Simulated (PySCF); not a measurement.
**Sulfuryl chloride (SCl2O2): electronic excitations**

What electronic excitations should Sulfuryl chloride (SCl2O2) (`O=S(=O)(Cl)Cl`) show?

Computed with PySCF 2.14.0, with density-fitted response routines of our own, on a single molecule in the gas phase. Atoms count from 0, in the outputs and in this text.

**What was measured.**

NIST CCCBDB Release 22 (SRD 101), experimental dipoles reports, for the gas: dipole moment 1.81 D.

The runs below are set against these values where they give the same quantity.

**1. The molecule as given**

5 atoms, charge 0, multiplicity 1; geometry from: GFN2-xTB.

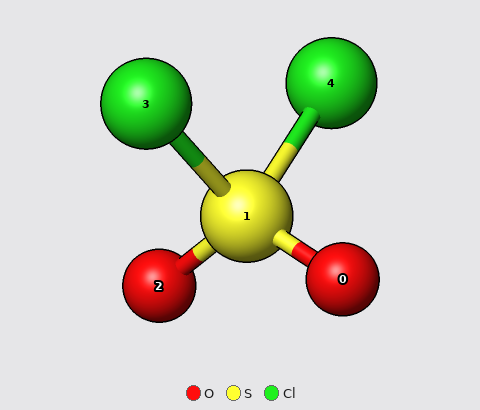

As it starts; oxygen red, sulfur yellow, chlorine green, atoms numbered; sticks join atoms by distance.

**2. TDDFT and polarisability: CAM-B3LYP/def2-SVPD**

Job settings and geometry (Å):

```
{"job": {"kind": "uv", "xc": "CAM-B3LYP", "basis": "def2-SVPD", "nstates": 8, "ntriplets": 3}, "charge": 0, "multiplicity": 1}
O      0.002887    -0.971197    -1.209720
S     -0.003600    -0.236804     0.003130
O     -0.039855    -0.903637     1.253932
Cl     1.598890     1.024471    -0.003090
Cl    -1.549700     1.090019    -0.061438
```

Level: TDDFT CAM-B3LYP/def2-SVPD, vertical, gas phase, core orbitals frozen in the response.

On the command line:

```console
> OMP_NUM_THREADS=1 python probes_run.py task.json out
```

The driver reads the jobs from task.json and runs them one after another.

What it wrote:

```text
coarse grid: 7048 points
cycle   1  E = -1467.9939364626  dE =  1.566e+00  |g| = 1.179e+00  |ddm| = 3.034e+00
cycle   2  E = -1467.5180034742  dE =  4.759e-01  |g| = 2.027e+00  |ddm| = 2.782e+00
cycle   3  E = -1468.2748845869  dE = -7.569e-01  |g| = 1.283e-01  |ddm| = 1.761e+00
cycle   4  E = -1468.2779991549  dE = -3.115e-03  |g| = 7.149e-02  |ddm| = 2.241e-01
cycle   5  E = -1468.2792478864  dE = -1.249e-03  |g| = 6.320e-03  |ddm| = 7.773e-02
cycle   6  E = -1468.2792612992  dE = -1.341e-05  |g| = 1.838e-03  |ddm| = 1.095e-02
cycle   7  E = -1468.2792629559  dE = -1.657e-06  |g| = 4.620e-04  |ddm| = 3.856e-03
final grid: 57656 points
cycle   8  E = -1468.4420210452  dE = -5.882e-06  |g| = 1.908e-03  |ddm| = 2.149e-02
cycle   9  E = -1468.4420213394  dE = -2.942e-07  |g| = 1.568e-03  |ddm| = 4.402e-03
cycle  10  E = -1468.4420218812  dE = -5.418e-07  |g| = 3.010e-04  |ddm| = 2.081e-03
cycle  11  E = -1468.4420219024  dE = -2.124e-08  |g| = 6.440e-05  |ddm| = 4.054e-04
cycle  12  E = -1468.4420219031  dE = -7.412e-10  |g| = 5.481e-05  |ddm| = 1.036e-04
cycle  13  E = -1468.4420219038  dE = -6.253e-10  |g| = 6.672e-06  |ddm| = 5.400e-05
converged SCF energy = -1468.4420219038

Static polarisability (au): isotropic 57.441, principal 48.141 56.712 67.470

Singlet excitations
state   eV       nm        f      main configurations
  1   4.9791    249.0   0.00000   H-1->L 0.97
  2   5.0006    247.9   0.00017   H-2->L 0.98
  3   5.0256    246.7   0.00236   H->L 0.97
  4   6.2154    199.5   0.00380   H-4->L 0.74, H-6->L 0.17
  5   6.5653    188.8   0.00014   H-5->L 0.93
  6   6.6356    186.8   0.21186   H-3->L 0.93
  7   6.7579    183.5   0.00000   H-7->L 0.86, H->L+1 0.12
  8   7.1083    174.4   0.03704   H-6->L 0.61, H-4->L 0.21, H-2->L+1 0.12

Triplet excitations (Tamm-Dancoff, eV): 4.4134 4.4459 4.4905
```

Wall time 19 s (1 thread, shared host).

Frontier orbitals and where they lie:

```
orbital      eV                        atoms
 HOMO−3  -12.40  Cl3 26 %, Cl4 26 %, O2 18 %
 HOMO−2  -11.57   Cl3 45 %, Cl4 44 %, O2 5 %
 HOMO−1  -11.51  Cl4 33 %, Cl3 32 %, O0 17 %
   HOMO  -11.45   O0 28 %, O2 28 %, Cl3 22 %
   LUMO   -2.55  Cl3 30 %, Cl4 30 %, S1 24 %
 LUMO+1   -0.14  S1 31 %, Cl4 20 %, Cl3 20 %
 LUMO+2    0.68  S1 43 %, Cl4 21 %, Cl3 21 %
```

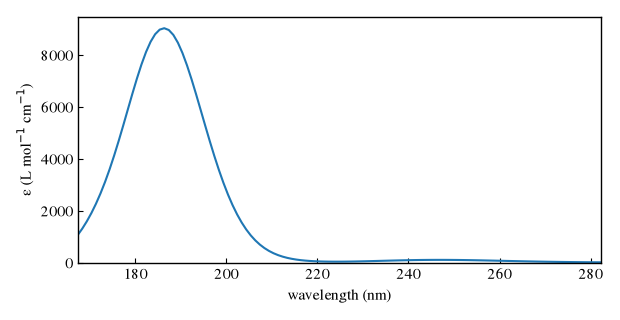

Absorption spectrum: each of the 8 states is a Gaussian band of 0.4 eV half-width at 1/e. Beyond the last state computed it falls off for lack of states.

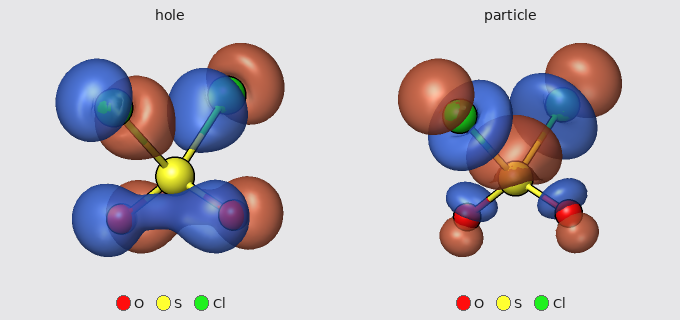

Leading natural transition orbitals of singlet state 6: the electron leaves the hole (left) for the particle orbital (right).

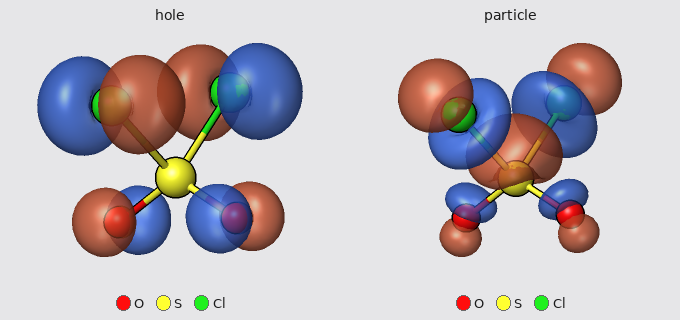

Leading natural transition orbitals of singlet state 1: the electron leaves the hole (left) for the particle orbital (right).

Ground-state properties from the same run:

```
           property  computed  measured
  dipole moment (D)      1.93      1.81
polarisability (Å³)      8.51         –
 HOMO–LUMO gap (eV)      8.90         –
      −ε(HOMO) (eV)     11.45         –
```

Measured: gas; NIST CCCBDB Release 22 (SRD 101), experimental dipoles.

Orbitals, density, ELF and potential are computed afterwards from the orbital file.

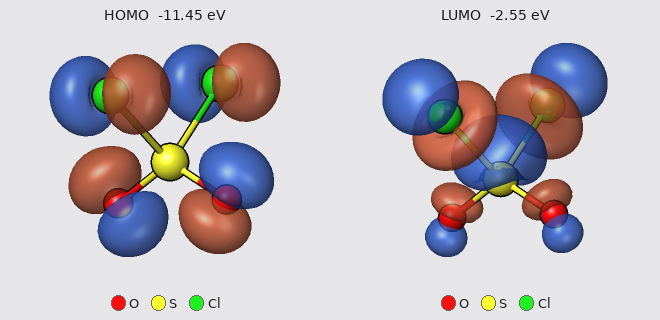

CAM-B3LYP/def2-SVPD orbitals near the gap, drawn at the value that encloses 70 % of each; the two colours are the two signs.

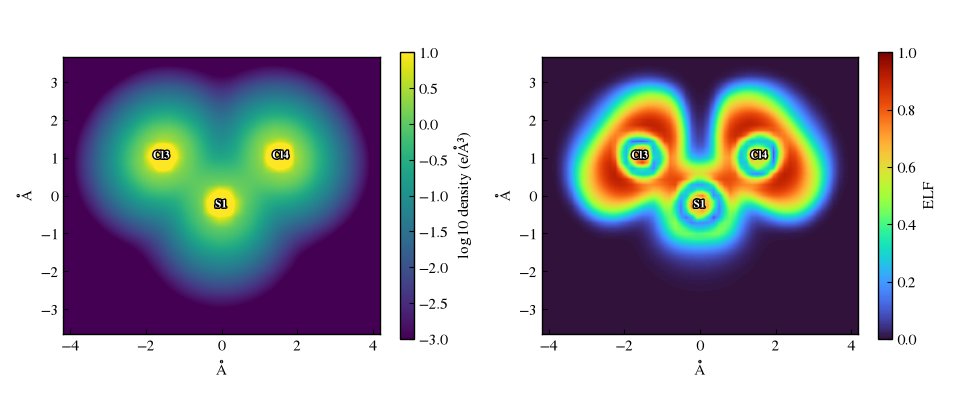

Density (left) and ELF (right) in a plane through or near 3 of the atoms.

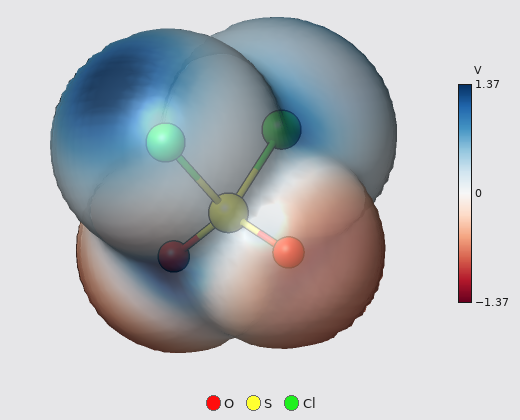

Electrostatic potential on the surface of density 0.002 e/bohr³; red is low, blue high. It runs, from the 1st to the 99th percentile, from -0.74 V near O2 to 1.37 V near Cl3.

**3. Summary of results**

| quantity | value |
| --- | --- |
| lowest singlet (CAM-B3LYP/def2-SVPD) | 4.98 eV (249 nm), f = 0.000 |
| brightest single state of those computed | state 6, 6.64 eV, f = 0.212 |
| lowest triplet | 4.41 eV |
| surface potential, 1st and 99th percentile | -0.74 V and 1.37 V |

What this shows: The lowest singlet, at 4.98 eV, is HOMO−1→LUMO 0.97 and is dark; of the 8 states computed, the strongest absorption comes from state 6 at 6.64 eV. The lowest triplet lies 0.57 eV below the lowest singlet (triplets in Tamm-Dancoff, singlets in full TDDFT). The dipole moment, 1.93 D, compares with 1.81 D measured (one conformer here). At CAM-B3LYP/def2-SVPD, counted by nearest atom on the grid, the HOMO lies on O0, O2 about 28 % each; Cl3, Cl4 about 21 % each, the LUMO on Cl3, Cl4 about 30 % each; S1 27 %.
